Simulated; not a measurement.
## V_I (0) in a 54-atom cell of NaI (Fm-3m)

Aim: the structure, spin and electronic states of V_I in NaI (Fm-3m) with charge 0. The model is a cell of 54 host atoms with 1 I taken out.

Method: plane-wave PAW DFT, PBEsol; relaxation and single points of a defect supercell.

## 1. Starting point

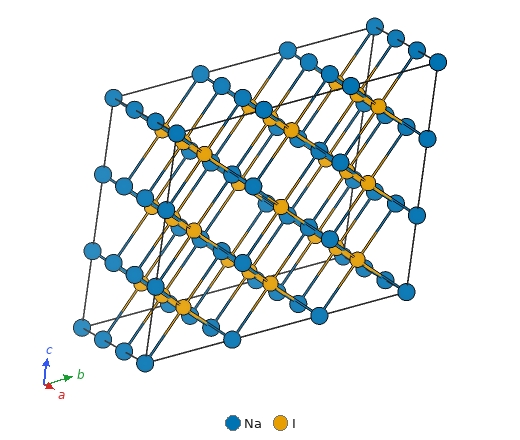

Start, viewed slightly off an axis; sodium blue, iodine orange. Bonds to atoms that aren't drawn are left out. Some periodic images of atoms are drawn too.

The cell holds 53 atoms: 27 Na and 26 I. Cell: a = 13.582 Å, b = 13.582 Å, c = 13.582 Å, α = 60.0°, β = 60.0°, γ = 60.0°. It derives from NaI (space group Fm-3m). Nearest the centre at fractional (0.500, 0.500, 0.500): Na46 at 3.20 Å, Na50 at 3.20 Å, Na34 at 3.20 Å, Na28 at 3.20 Å, Na44 at 3.20 Å, Na32 at 3.20 Å, I26 at 4.53 Å, I24 at 4.53 Å.

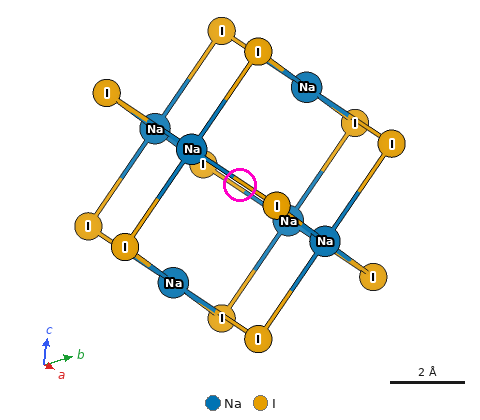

The atoms within 5 Å of the centre. A ring marks the centre wherever it is empty.

As a file:

```xyz
53
Lattice="0.0000 9.6039 9.6039 9.6039 0.0000 9.6039 9.6039 9.6039 0.0000" Properties=species:S:1:pos:R:3 pbc="T T T"
Na    0.0000    0.0000    0.0000
I     3.2013    3.2013    3.2013
Na    3.2013    3.2013    0.0000
I     6.4026    6.4026    3.2013
Na    6.4026    6.4026    0.0000
I     9.6039    9.6039    3.2013
Na    3.2013    0.0000    3.2013
I     6.4026    3.2013    6.4026
Na    6.4026    3.2013    3.2013
I     9.6039    6.4026    6.4026
Na    9.6039    6.4026    3.2013
I    12.8052    9.6039    6.4026
Na    6.4026    0.0000    6.4026
I     9.6039    3.2013    9.6039
Na    9.6039    3.2013    6.4026
I    12.8052    6.4026    9.6039
Na   12.8052    6.4026    6.4026
I    16.0065    9.6039    9.6039
Na    0.0000    3.2013    3.2013
I     3.2013    6.4026    6.4026
Na    3.2013    6.4026    3.2013
I     6.4026    9.6039    6.4026
Na    6.4026    9.6039    3.2013
I     9.6039   12.8052    6.4026
Na    3.2013    3.2013    6.4026
I     6.4026    6.4026    9.6039
Na    6.4026    6.4026    6.4026
Na    9.6039    9.6039    6.4026
I    12.8052   12.8052    9.6039
Na    6.4026    3.2013    9.6039
I     9.6039    6.4026   12.8052
Na    9.6039    6.4026    9.6039
I    12.8052    9.6039   12.8052
Na   12.8052    9.6039    9.6039
I    16.0065   12.8052   12.8052
Na    0.0000    6.4026    6.4026
I     3.2013    9.6039    9.6039
Na    3.2013    9.6039    6.4026
I     6.4026   12.8052    9.6039
Na    6.4026   12.8052    6.4026
I     9.6039   16.0065    9.6039
Na    3.2013    6.4026    9.6039
I     6.4026    9.6039   12.8052
Na    6.4026    9.6039    9.6039
I     9.6039   12.8052   12.8052
Na    9.6039   12.8052    9.6039
I    12.8052   16.0065   12.8052
Na    6.4026    6.4026   12.8052
I     9.6039    9.6039   16.0065
Na    9.6039    9.6039   12.8052
I    12.8052   12.8052   16.0065
Na   12.8052   12.8052   12.8052
I    16.0065   16.0065   16.0065
```

Screening for the image-charge correction: ε∞ = 3.48, ε0 = 7.34, from a response run on this crystal (DFPT, PBEsol) at that run's own cell.

The cell's shortest repeat is 13.6 Å.

The run is spin-polarised, with the moment locked to 1 μB.

## 2. Relaxation, PBEsol

Each atom starts 0.05 Å or so off its site in a random direction: a symmetric start keeps its symmetry, and would miss off-centre moves and Jahn–Teller distortions. Forces are taken at one point at (¼, ¼, ¼). The electron count is odd, so at least one spin is unpaired; this run locks the moment at 1 μB.

The input, q0_M1.relax/input.yaml:

```yaml
crystal:
  lattice:
    - [0.0, 3.20130261, 3.20130261]
    - [3.20130261, 0.0, 3.20130261]
    - [3.20130261, 3.20130261, 0.0]
  atoms:
    - { symbol: Na, position: [0.0, 0.0, 0.0] }
    - { symbol: I, position: [0.5, 0.5, 0.5] }
  supercell: [3, 3, 3]
  defects: [{ vacancy: 27 }]
basis:
  ecutwfc: 420
  xc_grid: 2
hamiltonian:
  xc: pbesol
  pseudopotentials: { kind: paw, paw: { folder: soft_1 }, xc_functional: pbe }
kpoints:
  mp_grid: { grid: [1, 1, 1], shift: [0.25, 0.25, 0.25] }
magnetization:
  spin_polarized: true
  initial_magnetization: 1
  spin_locking: { lock_magnetization: hard }
scf:
  occupations: { method: fixed }
  max_iter: 60
output:
  forces: true
  charged_corrections: { epsilon: 3.48, static_epsilon: 7.34 }
relax:
  f_tol: 0.02
  max_steps: 80
  random_displacement: { amplitude: 0.05, seed: 3543 }
checkpoint:
  write: "../q0_M1.relax.run"
  compress: false
  write_wavefunctions: true
  write_every: 100000
```

Command:

```bash
$ dft run input.yaml --threads 4 --pin off --max-ram 15073MiB --backend cpu --events-out ev --progress --plain --runs-dir out
```

Numbers of over 12 decimals in the logs are rounded to 6 here.

Output:

```text
[... repeated set-up lines and file paths are left out, and long positions are rounded to six places ...]
Engine: dft, aarch64-unknown-linux-gnu
Pseudopotentials: kind: paw
Pseudopotential: Na, paw, valence charge 9, recommended cutoff 420 eV (normal), soft_1/Na.paw
Pseudopotential: I, paw, valence charge 17, recommended cutoff 420 eV (normal), soft_1/I.paw
Functional definition: PBEsol
  exchange = pbesol_x
  correlation = pbesol_c
Crystal: 53 atoms, lattice volume = 1771.634 Å³
Basis set: ecut = 420 eV, 34621 PW (Γ), exchange–correlation on 192×192×192 points (8 copies of the dense FFT grid, shifted against one another)
Bands: 412, of which v1, the nominal top of the filled ones, is band 343 counted from 1 (342 counted from 0)
Symmetry: 1 space group operations
k-points: 1
Non-local potential: Na, projectors of the file, l = 0: 3, l = 1: 2, l = 2: 1
Non-local potential: I, projectors of the file, l = 0: 2, l = 1: 2, l = 2: 2, l = 3: 1
PAW form: soft (Blöchl's): semilocal exchange-correlation on the pseudo side does not see the compensation charge
PAW frozen core: Na, regenerated for the run's functional, and the local potential with it (the file was generated under x = pbe(κ = 0.804, μ = 0.219515), c = pbe(β = 0.066725))
PAW frozen core: I, regenerated for the run's functional, and the local potential with it (the file was generated under x = pbe(κ = 0.804, μ = 0.219515), c = pbe(β = 0.066725))
PAW one-centre angular grid: Na, 110 points (default); XC on 64 Gauss nodes
PAW one-centre angular grid: I, 590 points (default); XC on 64 Gauss nodes
Initial density: superposition of atomic densities (chi_scale 0.1, normalization cell, long waves kept (reshape's long-wave potential 0.21 eV rms))
Starting moments: Σ|m| = 1 μB on 53 of 53 sites
Initial wavefunctions: pseudopotential atomic-orbital guess
Functional: x = pbesol(κ = 0.804, μ = 0.123457), c = pbesol(β = 0.046)
SCF iter   1: F=—  HF=-233186.396894 eV  |F-HF|=—  |Δ(HF+E_count)|=         —  Δρ=3.12e-2 (↑2.96e-2 ↓3.12e-2)  dr2=6.55e1  dr2_m=3.55e-2  M=1.000 μB ∫|m|=1.011 μB  β_m=0.30  ethr=3.10e-3  ⟨swp⟩=5.0  Hψ=2224  notcnv=0  defer=134
preconditioner: auto → Resta (q_TF=auto, 2.329 Å⁻¹)  ε∞=3.0  [insulator: Δε(μ)=1.383 eV  Ē_g=9.088 eV  n_scr=338 (ndim 8)  ℏωp=12.8 eV  f_vac=0.027  ε∞_Penn≈3.0]
spin=Collinear: Resta preconditioning applied to the charge; magnetization (m = ρ↑ − ρ↓) channel mixes plain (no charge-response kernel on spin).
SCF iter   2: F=—  HF=-233166.639360 eV  |F-HF|=—  |Δ(HF+E_count)|=    1.98e1  Δρ=1.85e-2 (↑1.73e-2 ↓1.85e-2)  dr2=2.59e1  dr2_m=1.86e-2  M=1.000 μB ∫|m|=1.012 μB  β_m=0.52  ethr=3.10e-3  ⟨swp⟩=3.0  Hψ=1300  notcnv=0  defer=135
SCF iter   3: F=—  HF=-233155.047470 eV  |F-HF|=—  |Δ(HF+E_count)|=    1.16e1  Δρ=3.42e-3 (↑3.38e-3 ↓3.42e-3)  dr2=1.03e0  dr2_m=7.85e-4  M=1.000 μB ∫|m|=1.025 μB  β_m=0.76  ethr=3.10e-3  ⟨swp⟩=3.0  Hψ=1397  notcnv=0  defer=135
SCF iter   4: F=—  HF=-233154.764889 eV  |F-HF|=—  |Δ(HF+E_count)|=   2.83e-1  Δρ=7.31e-4 (↑7.27e-4 ↓7.31e-4)  dr2=8.90e-2  dr2_m=8.72e-6  M=1.000 μB ∫|m|=1.032 μB  β_m=0.84  ethr=1.51e-4  ⟨swp⟩=3.0  Hψ=1617  notcnv=0  defer=135
SCF iter   5: F=—  HF=-233154.752138 eV  |F-HF|=—  |Δ(HF+E_count)|=   1.28e-2  Δρ=3.46e-4 (↑3.44e-4 ↓3.46e-4)  dr2=7.37e-3  dr2_m=5.82e-6  M=1.000 μB ∫|m|=1.033 μB  β_m=0.83  ethr=1.30e-5  ⟨swp⟩=4.5  Hψ=1351  notcnv=0  defer=135
SCF iter   6: F=—  HF=-233154.752030 eV  |F-HF|=—  |Δ(HF+E_count)|=   1.08e-4  Δρ=6.77e-5 (↑6.73e-5 ↓6.77e-5)  dr2=3.80e-4  dr2_m=2.70e-7  M=1.000 μB ∫|m|=1.032 μB  β_m=0.91  ethr=1.08e-6  ⟨swp⟩=2.5  Hψ=1511  notcnv=0  defer=135
SCF iter   7: F=—  HF=-233154.752381 eV  |F-HF|=—  |Δ(HF+E_count)|=   3.50e-4  Δρ=1.96e-5 (↑1.96e-5 ↓1.93e-5)  dr2=3.39e-5  dr2_m=4.60e-9  M=1.000 μB ∫|m|=1.032 μB  β_m=0.94  ethr=5.55e-8  ⟨swp⟩=3.0  Hψ=1071  notcnv=0  defer=135
SCF iter   8: F=-233154.752394 eV  HF=-233154.752393 eV  |F-HF|=8.28e-7  |Δ(HF+E_count)|=   1.25e-5  Δρ=3.82e-6 (↑3.74e-6 ↓3.82e-6)  dr2=1.21e-6  dr2_m=8.18e-10  M=1.000 μB ∫|m|=1.032 μB  ethr=1.46e-9  ⟨swp⟩=4.0  Hψ=2343  notcnv=0
SCF 1 converged in 8 iterations: F = -233154.752394 eV  dr2 = 1.21e-6
  greatest PAW one-centre occupation: 0.999 electrons in one spin orbital (limit 2), on the Na atom at site 45 (counted from 0), in its partial waves of l = 0
relax step   1: F+E_penalty+E_count = -233154.75239397 eV  Δ(F+E_penalty+E_count) = +0.000e0 eV  max|allowed force component| = 1.108e-1 eV/Å  Δτ_max = 0.0000 Å  (8 SCF iters, dr2 threshold 1.00e-5 eV, accepted)
[... the SCF cycles and remarks between the steps are left out from here to the last step ...]
relax step   2: F+E_penalty+E_count = -233154.82687125 eV  Δ(F+E_penalty+E_count) = -7.448e-2 eV  max|allowed force component| = 6.190e-2 eV/Å  Δτ_max = 0.0618 Å  (6 SCF iters, dr2 threshold 7.67e-7 eV, accepted)
SCF iter   1: F=—  HF=-233154.894079 eV  |F-HF|=—  |Δ(HF+E_count)|=         —  Δρ=1.47e-3 (↑1.34e-3 ↓1.47e-3)  dr2=9.30e-2  dr2_m=1.32e-4  M=1.000 μB ∫|m|=1.034 μB  β_m=0.30  ethr=9.44e-5  ⟨swp⟩=6.0  Hψ=1692  notcnv=0  defer=135
SCF iter   2: F=—  HF=-233154.873184 eV  |F-HF|=—  |Δ(HF+E_count)|=   2.09e-2  Δρ=1.05e-3 (↑9.56e-4 ↓1.05e-3)  dr2=4.84e-2  dr2_m=6.51e-5  M=1.000 μB ∫|m|=1.034 μB  β_m=0.65  ethr=1.36e-5  ⟨swp⟩=2.0  Hψ=920  notcnv=0  defer=135
SCF iter   3: F=—  HF=-233154.850770 eV  |F-HF|=—  |Δ(HF+E_count)|=   2.24e-2  Δρ=6.47e-5 (↑6.37e-5 ↓6.47e-5)  dr2=3.71e-4  dr2_m=1.14e-6  M=1.000 μB ∫|m|=1.032 μB  β_m=0.73  ethr=7.06e-6  ⟨swp⟩=3.5  Hψ=1388  notcnv=0  defer=135
SCF iter   4: F=—  HF=-233154.850725 eV  |F-HF|=—  |Δ(HF+E_count)|=   4.45e-5  Δρ=2.29e-5 (↑2.28e-5 ↓2.29e-5)  dr2=4.40e-5  dr2_m=7.86e-8  M=1.000 μB ∫|m|=1.032 μB  β_m=0.87  ethr=5.41e-8  ⟨swp⟩=3.0  Hψ=1383  notcnv=0  defer=135
SCF iter   5: F=—  HF=-233154.849308 eV  |F-HF|=—  |Δ(HF+E_count)|=   1.42e-3  Δρ=7.56e-6 (↑7.56e-6 ↓7.55e-6)  dr2=3.91e-6  dr2_m=3.01e-9  M=1.000 μB ∫|m|=1.032 μB  β_m=0.86  ethr=6.42e-9  ⟨swp⟩=2.0  Hψ=1484  notcnv=0  defer=135
SCF iter   6: F=—  HF=-233154.849309 eV  |F-HF|=—  |Δ(HF+E_count)|=   4.52e-7  Δρ=2.09e-6 (↑2.04e-6 ↓2.09e-6)  dr2=2.86e-7  dr2_m=3.88e-10  M=1.000 μB ∫|m|=1.032 μB  β_m=0.91  ethr=5.70e-10  ⟨swp⟩=2.0  Hψ=1384  notcnv=0  defer=135
SCF iter   7: F=-233154.849309 eV  HF=-233154.849309 eV  |F-HF|=2.03e-8  |Δ(HF+E_count)|=   2.83e-8  Δρ=6.24e-7 (↑6.03e-7 ↓6.24e-7)  dr2=2.80e-8  dr2_m=2.28e-10  M=1.000 μB ∫|m|=1.032 μB  ethr=1.46e-11  ⟨swp⟩=4.0  Hψ=2462  notcnv=0
SCF 3 converged in 7 iterations: F = -233154.849309 eV  dr2 = 2.80e-8
relax step   3: F+E_penalty+E_count = -233154.84930881 eV  Δ(F+E_penalty+E_count) = -2.244e-2 eV  max|allowed force component| = 5.644e-3 eV/Å  Δτ_max = 0.0480 Å  (7 SCF iters, accepted)
NSCF: frozen V_eff on 1 k-points
the band table was solved once a step of the walk had ended and its energy, with any forces and stress, was formed, with the checks that follow a solve (3814 applications of the Hamiltonian). They found nothing against the state; [...]
SCF converged after 7 iterations
Stability checked in part: among states of this total moment the steps that led to this state did not find it unstable. No probe was made; neither looks for a lower state of another moment (fixed_total_moment; see scf.lower_state_search)
Magnetization: 1.0000 μB (343.0000 up, 342.0000 down)
Absolute magnetization: 1.0320 μB (∫|ρ↑−ρ↓|, with the PAW one-centre terms)
Spin contamination: 0.0011 ħ² per cell (⟨S²⟩ above its minimum at these occupations)
Per-site moments (μB) at R_I (Å): [(0.000569058, 1.322835), (0.000385721, 1.319245), (0.00281894, 1.319395), [... 50 left out ...]
Free energy (F): -233154.849309 eV
Harris-Foulkes:  -233154.849309 eV  (|F-HF|=2.03e-8)
Internal energy: -233154.849309 eV  (E = F + TS)
E sigma→0 (E₀):  -233154.849309 eV
Fermi energy:    5.927625 (↑ 5.927625, ↓ 3.004305) eV
--- Per-component energies (eV) ---
  E_band       = -16141.282670
  E_kinetic    = 7215.144812
  E_local      = -98219.011825  (includes V_loc(G=0)·N_el)
  E_nonlocal   = 10614.668165
  E_hartree    = 39831.073395
  E_xc         = -3772.321103
  E_vxc        = -4158.610897  (∫ρ·V_xc dr)
  E_paw        = -129989.758867  (= ΣΔE_a)
  E_vpaw       = -11255.546517  (= ΣTr[D̂ρ^β])
  E_aug_tail   = -0.063254  (compensation charges beyond the density's cutoff)
  E_ewald      = -58846.772898
  E_core_change = 12.192265  (= ΣΔE_core)
  E_smearing   = -0.000000  (= −TS)
  E_closure    = 0.000000  (closes the sum)
  Σ components = -233154.849309   (vs F -233154.849309, Δ=0.00e0)
--- Forces (eV/Å), atoms counted from 1 ---
  atom   1  Na     0.00080134    -0.00246241     0.00060938
  atom   2  I      0.00302626    -0.00040652    -0.00050992
  [... 9 atoms left out ...]
  atom  12  I     -0.00143621    -0.00077078    -0.00074382
  [... 3 atoms left out ...]
  atom  16  I      0.00009565     0.00218596    -0.00041359
  [... 11 atoms left out ...]
  atom  28  Na     0.00142622     0.00215364     0.00236064
  atom  29  I     -0.00064837    -0.00305259    -0.00133954
  [... 1 atom left out ...]
  atom  31  I      0.00052892     0.00043593     0.00004572
  atom  32  Na     0.00002648     0.00113698    -0.00271114
  [... 1 atom left out ...]
  atom  34  Na    -0.00032244     0.00007770    -0.00009029
  [... 9 atoms left out ...]
  atom  44  Na     0.00171468    -0.00067093    -0.00105091
  [... 1 atom left out ...]
  atom  46  Na     0.00005176    -0.00254006    -0.00162105
  [... 3 atoms left out ...]
  atom  50  Na     0.00085180    -0.00145844     0.00207916
  [... 3 atoms left out ...]
  max |Σ_I F_I| component: 4.71e-5 eV/Å
--- Band table (eV) ---
  k-point 0 ↑: bands = ["-47.1757", "-47.1756", "-47.1756", "-47.1752", [... 404 left out ...] "10.8211", "10.9693", "10.9699", "10.9954"]
  k-point 0 ↓: bands = ["-47.1696", "-47.1694", "-47.1693", "-47.1691", [... 404 left out ...] "10.8424", "10.9846", "10.9849", "11.0071"]
--- Relaxed structure (3 steps of the walk, 3 accepted, 0 SCFs on fresh bases) ---
  F+E_penalty+E_count = -233154.84930881 eV   max|allowed force component| = 5.644e-3 eV/Å
  atoms:
    - { symbol: Na, position: [-2.6612894837876996e-5, -0.000737, 0.000647] }
    - { symbol: I, position: [0.166671, 0.166477, 0.166755] }
    [... 9 atoms left out ...]
    - { symbol: I, position: [0.167652, 0.500054, 0.832302] }
    [... 3 atoms left out ...]
    - { symbol: I, position: [0.167716, 0.832165, 0.500082] }
    [... 11 atoms left out ...]
    - { symbol: Na, position: [0.335176, 0.335208, 0.664756] }
    - { symbol: I, position: [0.500092, 0.499758, 0.832810] }
    [... 1 atom left out ...]
    - { symbol: I, position: [0.499864, 0.832211, 0.167880] }
    - { symbol: Na, position: [0.335562, 0.664505, 0.335642] }
    [... 1 atom left out ...]
    - { symbol: Na, position: [0.335584, 0.664183, 0.664628] }
    [... 9 atoms left out ...]
    - { symbol: Na, position: [0.664787, 0.335142, 0.335785] }
    [... 1 atom left out ...]
    - { symbol: Na, position: [0.664688, 0.334991, 0.665164] }
    [... 3 atoms left out ...]
    - { symbol: Na, position: [0.663818, 0.663752, 0.336317] }
    [... 3 atoms left out ...]
```

Run time: 4.3 min. Hardware: 4 threads of Arm Neoverse V1, shared host; peak memory 7.1 GiB.

Step by step:

```tsv
step	energy less that of the first step (eV)	largest force component (eV/Å)
1	0.0000	0.1108
2	-0.0745	0.0619
3	-0.0969	0.0056
```

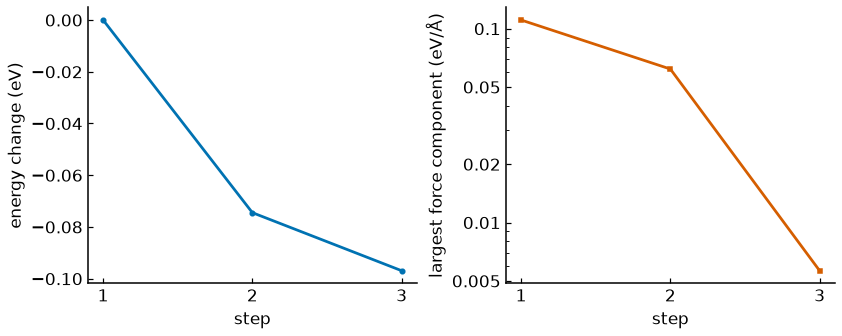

Energy and largest force along the relaxation.

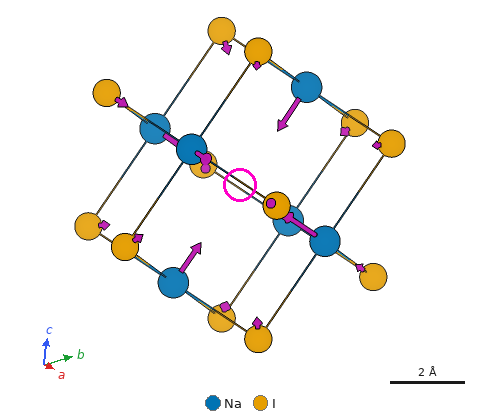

Displacements in the relaxation from the typed sites near the centre, exaggerated, the mean shift taken out; the longest in the cell stands for 0.05 Å. A ring marks the centre wherever it is empty.

The atoms that moved most (Å, from the sites as typed, ahead of the random displacement, the mean shift of all atoms taken out):

```tsv
atom	dx	dy	dz	length
Na50	0.000	0.000	-0.052	0.052
Na34	-0.044	0.000	0.001	0.044
Na32	0.001	0.042	0.004	0.042
Na44	0.040	0.004	0.002	0.040
Na28	-0.001	-0.002	0.039	0.039
Na46	0.001	-0.035	0.000	0.035
I24	0.001	-0.014	0.012	0.018
I12	-0.010	-0.002	0.013	0.017
```

The largest force component ends at 0.0056 eV/Å, within the tolerance of 0.02 eV/Å. The energy fell by 0.10 eV, counted from the randomly displaced start.

Neighbours of the ideal centre at the end:

```tsv
atom	distance (Å)
Na50	3.146
Na32	3.158
Na34	3.158
Na44	3.160
Na28	3.166
Na46	3.168
I26	4.510
I43	4.510
I31	4.511
I16	4.512
I45	4.512
I24	4.513
I12	4.514
I39	4.515
I33	4.515
I22	4.516
```

(Part 1 of 2 ends here.)

[Logs are printed without paths, hosts, clocks, repeated set-up lines and the standing remarks that a program may print on its own settings, such as how far it seeks lower states.]

[Hosts, paths, dates, database ids (printed as entryN), source tags and the programs' standing remarks are cut or masked in the printed files.]

[A defect's name tells the site on which it was built; relaxed atoms can leave that site.]

[For some hosts the program warned that the k-mesh of the response run may be too coarse for force constants and the static dielectric constant; such warnings are not shown here.]
